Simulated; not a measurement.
# What CdS (Fm-3m) distorts into, part 3 of 3

Aim: this structure of CdS (Fm-3m) is to be tested for unstable modes, and one is followed downhill.

DFT LDA, scalar-relativistic, plane waves, PAW; PAW set soft_1.

So far. Step 5 (Energy along the mode, all amplitudes (two of the runs …): The lowest of the steps tried is at 0.04 Å, 0.199 meV/atom below the parent; the bottom of the well need not coincide with a step. Step 7 (The new phase in its own primitive cell): The largest force component left is 0.072 meV/Å and the pressure is 0.000 GPa, within the tolerances set. The cell now holds 19.06 Å³/atom.

## Step 8: Modes of the new phase, k-mesh 10×10×6

A relaxed structure may still be a saddle point, so its zone-centre modes are computed. No field response is asked.

Contents of input.yaml:

```yaml
crystal:
  lattice:
    - [3.7763730857, -7.64241e-05, 0.0003740063]
    - [-1.8864557479, 3.2730391942, -0.0008860708]
    - [-0.0062232701, -2.1749510021, 6.1671623707]
  atoms:
    - { symbol: Cd, position: [0.0, 0.0, 0.0] }
    - { symbol: Cd, position: [0.5, 0.0, 0.5] }
    - { symbol: S, position: [0.7377526222, 0.4835847475, 0.249999115] }
    - { symbol: S, position: [0.2622473778, 0.5164152525, 0.750000885] }
kpoints:
  mp_grid: { grid: [10, 10, 6] }
hamiltonian:
  xc: lda
  pseudopotentials: { kind: paw, paw: { folder: soft_1 }, xc_functional: pbe }
scf:
  occupations: { method: methfessel_paxton, width: 0.2 }
output:
  eigenvalues: true
phonons:
  method: dfpt
```

Launch:

```
$ dft run input.yaml --threads 4 --pin off --max-ram 10240MiB --backend cpu --events-out ev --progress --plain --runs-dir out
```

Numbers of over 12 decimals in the logs are rounded to 6 here.

The log of the run:

```text
[...]
Crystal: 4 atoms, lattice volume = 76.221 Å³
Basis set: ecut = 420 eV, 1479 PW (Γ), exchange–correlation on 54×54×90 points (8 copies of the dense FFT grid, shifted against one another)
Bands: 32, of which v1, the nominal top of the filled ones, is band 26 counted from 1 (25 counted from 0)
Symmetry: 2 space group operations
k-points: 304 of 600 (irreducible under 1 space group operation, time reversal used)
[...]
SCF iter   1: F=—  HF=-17977.215082 eV  |F-HF|=—  |Δ(HF+E_count)|=         —  Δρ=2.45e-2  dr2=3.44e-1  ethr=3.10e-3  ⟨swp⟩=6.6  Hψ=41006  notcnv=0
[...]
SCF iter  10: F=-17977.115444 eV  HF=-17977.115444 eV  |F-HF|=7.28e-12  |Δ(HF+E_count)|=  2.18e-11  S|Δr|=    0.00e0  Δρ=1.12e-7  dr2=6.53e-12  ethr=1.00e-12  ⟨swp⟩=10.4  Hψ=57495  notcnv=0
SCF 1 converged in 10 iterations: F = -17977.115444 eV  dr2 = 6.53e-12
[...]
DFPT response loops at Γ: preconditioner auto → Kerker (q_TF=auto, 2.560 Å⁻¹) (partly filled bands, converged f_vac=0.000); β = 1.00, the filter's whole step (`scf.mixing.beta` (0.50) is not read by the response loops under this deck's `scf.mixing.preconditioner`; to damp them name `kerker` or `kerker_dos`, under which they read `scf.mixing.beta`, and type it under 1.00, their step now; both keys bind the ground state too); Broyden in place of MSR1
SCF converged after 10 iterations
[...]
Free energy (F): -17977.115444 eV
[...]
Internal energy: -17977.119286 eV  (E = F + TS)
E sigma→0 (E₀):  -17977.116404 eV
Entropy (-TS):   0.003842 eV (0.960 meV/atom)
Fermi energy:    10.778754 eV
[...]
--- Band table (eV; the first three rows and the last of 304) ---
  k-point 0: bands = [... 22 lower, 9.7237, 9.7345, 10.6786, 10.6820, 11.6771, 13.8884, 16.3018, 16.3032, ... 2 higher]
  k-point 1: bands = [... 22 lower, 9.7702, 9.7821, 10.6074, 10.6096, 12.3219, 13.9848, 16.5109, 16.5116, ... 2 higher]
  k-point 2: bands = [... 22 lower, 9.9207, 9.9303, 10.4236, 10.4273, 13.3386, 14.1655, 17.0964, 17.1006, ... 2 higher]
  k-point 303: bands = [... 22 lower, 8.1736, 8.1780, 10.4697, 10.6822, 10.8583, 13.8742, 16.2739, 16.2914, ... 2 higher]
--- Phonons (Γ-DFPT): 9 representative perturbations + reference, on 304 of 600 k-points (Σ response iterations 32) ---
  k mesh reduced under 1 symmetry operation, with k and −k counted as one. Each operation leaves every solved perturbation unchanged. A smaller set is not used because it would not reduce the number of displacements times k-points to solve
  ASR residual: 1.031e-4 → 0.000e0 eV/Å²; symmetrization residual: 4.039e-6 eV/Å²
  ASR residual per site (eV/Å²): 1.03e-4 9.18e-6 5.88e-6 5.88e-6
  Γ frequencies (cm⁻¹): 0.00 0.00 0.00 16.87 75.69 87.55 91.00 146.07 151.92 159.35 167.33 278.59
  non-analytic LO–TO correction: not included (Born effective charges unavailable; polar crystals: no LO–TO splitting at Γ)
```

Elapsed: 2.6 min, on 4 threads of Arm Neoverse V2, shared host; peak memory 2 GiB.

This step gave:

* sum-rule residual before enforcement: 1.03e-4 eV/Å²
* point group: -1
* highest optical mode at the zone centre (no LO-TO term): 278.6 cm⁻¹
* lowest optical zone-centre mode: 16.87 cm⁻¹

Patterns of degenerate modes are one choice out of their space. The modes at Γ (shares of kinetic energy by element, %):

| mode | frequency (cm⁻¹) | symmetry | Cd % | S % |
| --- | --- | --- | --- | --- |
| 1 | 0.0 | acoustic | 78 | 22 |
| 2 | 0.0 | acoustic | 78 | 22 |
| 3 | 0.0 | acoustic | 78 | 22 |
| 4 | 16.9 | Ag | 0 | 100 |
| 5 | 75.7 | Ag | 0 | 100 |
| 6 | 87.5 | Au | 94 | 6 |
| 7 | 91.0 | Au | 97 | 3 |
| 8 | 146.1 | Au | 55 | 45 |
| 9 | 151.9 | Au | 28 | 72 |
| 10 | 159.3 | Au | 32 | 68 |
| 11 | 167.3 | Au | 61 | 39 |
| 12 | 278.6 | Ag | 0 | 100 |

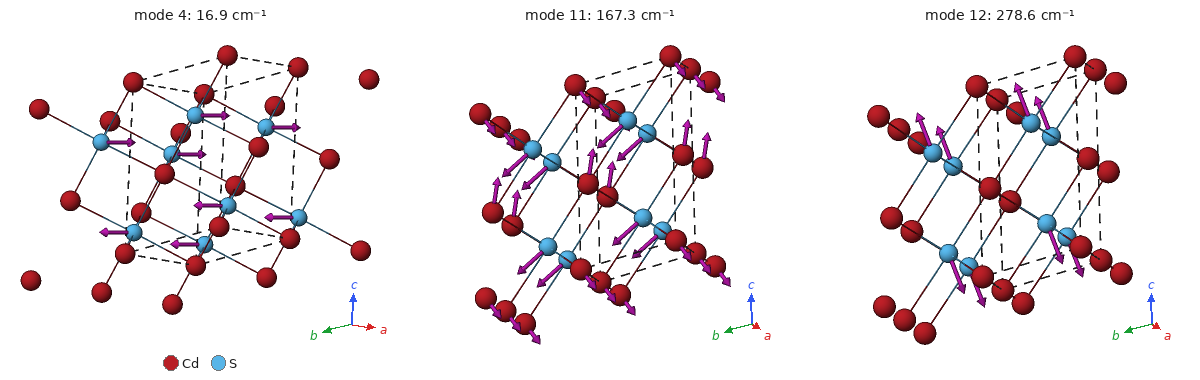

Displacement patterns of modes 4, 11 and 12 at Γ; arrows are exaggerated. Bonds to atoms that aren't drawn are left out. 2×2×1 cells are drawn. Some periodic images of atoms are drawn too.

Before it was imposed, the acoustic sum rule was missed by 1.0e-4 eV/Å². Small misses are needed for a sound result but don't prove that mesh and cutoff are converged. The lowest optical mode is real, 16.9 cm⁻¹.

## Step 9: The phases reached

The phases reached along the modes that were followed are set side by side.

Energies are those of the first relaxation, on the mesh of the frozen mode; space group, volume and gap are those of the last relaxation. Phases, by row:

```csv
mode frozen in,space group,energy from parent (meV/atom),volume (Å³/atom),gap on mesh (eV),lowest zone-centre optical mode (cm⁻¹),largest shift (Å)
parent,Fm-3m,0,19.03,0,–,–
"q = (0, 0, -0.5), 72i cm⁻¹",C2/c,-0.29,19.06,0.171,14.8,0.063
"q = (0, 0, -0.5), 72i cm⁻¹",C2/m,-0.29,19.06,0.192,18,0.062
"q = (0, 0, -0.5), 72i cm⁻¹",P-1,-0.29,19.06,0.175,16.9,0.061
```

## Step 10: Results

```json
{
  "unstable mode of the parent": "q = (0, 0, -0.5), 72i cm⁻¹",
  "depth at the lowest point sampled": "0.199 meV/atom",
  "largest atomic shift at that point": "0.04 Å",
  "space group reached (within 0.01 Å)": "P-1",
  "energy gained over the parent (first relaxation, on the mesh of the frozen mode)": "0.290 meV/atom",
  "volume per atom, phase reached": "19.1 Å³",
  "gap on the k-mesh, phase reached": "0.175 eV",
  "lowest optical zone-centre mode, phase reached": "16.9 cm⁻¹",
  "highest optical mode at the zone centre (no LO-TO term), phase reached": "279 cm⁻¹"
}
```

What this shows: Along this mode the structure falls into P-1, 0.290 meV/atom below the parent. At the parent's cell the well is 0.199 meV/atom deep on the steps tried, with its lowest point at a shift of 0.04 Å. Relaxing atoms and cell changes the gain by +0.09 meV/atom against the lowest step (energies at zero smearing). The new phase has no imaginary mode at the zone centre of its cell; other wavevectors were not checked. How so shallow a well moves with the k mesh was not tested. Each path keeps the symmetry of its pattern, so a lower phase may lie along a pattern not tried. With no gap, or one that is small against the smearing, the frequencies hang on the k mesh and the smearing, most of all near Kohn anomalies. A semilocal functional can close a gap that the real compound would have, so the metallic treatment may be an artefact of the level. The PAW files were made for PBE and serve the other functionals too.

[Logs are printed without paths, hosts, clocks, repeated set-up lines and the standing remarks that a program may print on its own settings, such as how far it seeks lower states.]

[Hosts, paths, dates, database ids (printed as entryN), source tags and the programs' standing remarks are cut or masked in the printed files.]
